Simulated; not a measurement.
# Run report: AlH₂Te, single-point calculation

- system: AlH₂Te, multiplicity 2
- method: UKS B3LYP-D4/def2-TZVPP

The geometry is a minimum found at another level. The geometry comes from this level: PBE0-D4/def2-TZVP.

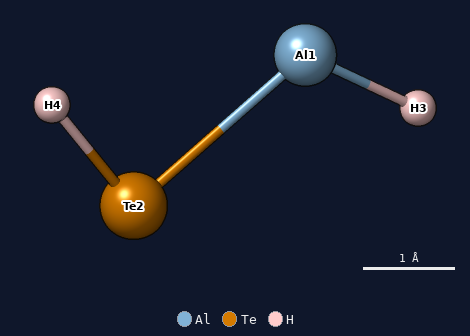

The input geometry (ball-and-stick view, seen at a tilt; atoms are numbered from 1 in the order of the input). Sticks mark near contacts. Bond lengths as drawn: Al–H 1.60 Å, Al–Te 2.54 Å and H–Te 1.66 Å.

**Results in brief**

| quantity | value |
| --- | --- |
| outcome | converged |
| total energy | −13925.8582 eV |
| mean-field energy | −13925.7188 eV |
| dispersion energy | −0.1394 eV |
| ⟨S²⟩ | 0.753 |
| SCF solution under orbital rotations | stable |
| hardware | 2 threads of Arm Neoverse V2, 95 GiB of memory available, shared host |
| wall time | 2.4 s (CPU time 4.5 s) |
| peak memory | 0.24 GiB |

**Input**
```yaml
crystal:
  periodic: [false, false, false]
  atoms:
    - {symbol: Al, position_ang: [0.115372, -1.109751, -0.126513]}
    - {symbol: Te, position_ang: [-0.123737, 1.389924, 0.268018]}
    - {symbol: H, position_ang: [0.473816, -1.951694, 1.188030]}
    - {symbol: H, position_ang: [-0.465460, 1.671522, -1.329536]}
basis:
  gaussian: {orbitals: def2-TZVPP}
magnetization: {spin_polarized: true, initial_magnetization: 1}
hamiltonian: {xc: {name: B3LYP}, dispersion: d4}
```

Launch command:
```bash
dft run in.yaml --threads 2 --pin off --events-out ev --progress --plain --max-ram 4352MiB
```

**Log**
```
Functional definition: B3LYP
  name "B3LYP"
  cite "Stephens, Devlin, Chabalowski & Frisch, J. Phys. Chem. 98, 11623 (1994) doi:10.1021/j100096a001"
  cite "Becke, Phys. Rev. A 38, 3098 (1988) doi:10.1103/PhysRevA.38.3098"
  cite "Lee, Yang & Parr, Phys. Rev. B 37, 785 (1988) doi:10.1103/PhysRevB.37.785"
  cite "Vosko, Wilk & Nusair, Can. J. Phys. 58, 1200 (1980) doi:10.1139/p80-159"
  parameter a0 = 0.2
  parameter ax = 0.72
  parameter ac = 0.81
  exchange = (1 - a0 - ax)*slater_x + ax*b88_x + a0*exact_x
  correlation = (1 - ac)*vwn_rpa_c + ac*lyp_c
834 factors; their error is unknown
mean field evaluation 1: about -13924.9372 eV, gradient 8.8e0 eV
mean field evaluation 2: about -13925.3027 eV, gradient 7.0e0 eV
mean field evaluation 4: about -13925.6158 eV, gradient 8.0e-1 eV
mean field evaluation 8: about -13925.7184 eV, gradient 2.5e-1 eV
mean field evaluation 16: about -13925.7186 eV, gradient 2.3e-5 eV
mean field -13925.71856957 eV, -511.7607182405 hartree, gradient 2.3e-5 eV, S^2 0.752908; 0 other end points of the search recorded, 0 dependent functions left out
reference -13925.71879081 eV, -511.7607263711 hartree; 20, 19 occupied and 100, 101 virtual orbitals, 834 factors
Total energy: -13925.85817757 eV, -511.7658487399 hartree
```
